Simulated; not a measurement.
# Relaxation around a Na vacancy in Na₃BrO

A Na vacancy in Na₃BrO, a crystal with space group Pm3̄m: charge state −1, in a supercell of 59 atoms. The atoms were relaxed with PBEsol.

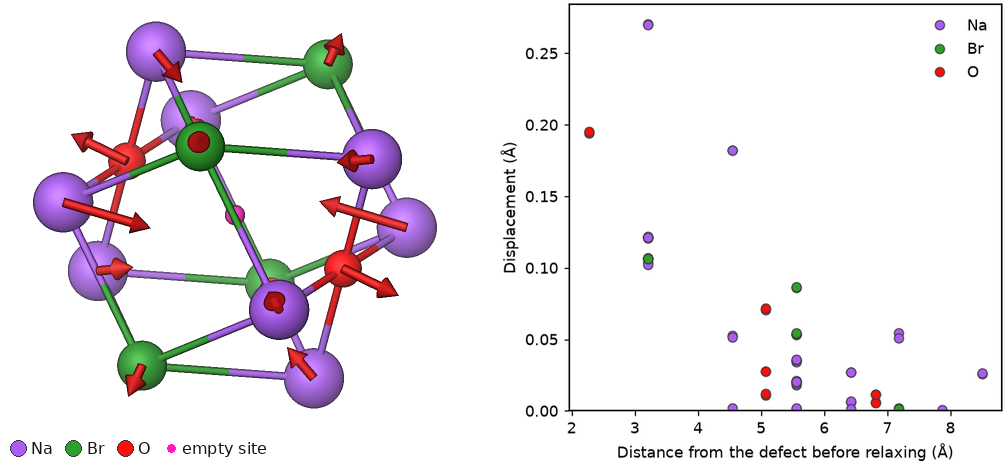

Left: the surroundings of the defect before relaxing, with arrows 6 times as long as the displacements. Right: how far each atom moves.

The nearest neighbours of the empty site are two O. Their distance from it grows from 2.27 to 2.47 Å on average. The largest displacement is 0.27 Å; beyond 4.5 Å, half the shortest distance between a defect and its periodic image, no atom moves by more than 0.09 Å.

The run (relaxation of atoms, PBEsol, Na35Br12O12, 59 atoms, charge -1, k-mesh 1×1×1, cutoff 420 eV) took 50 s on 4 threads of Intel Xeon 6975P-C (Granite Rapids), shared host.
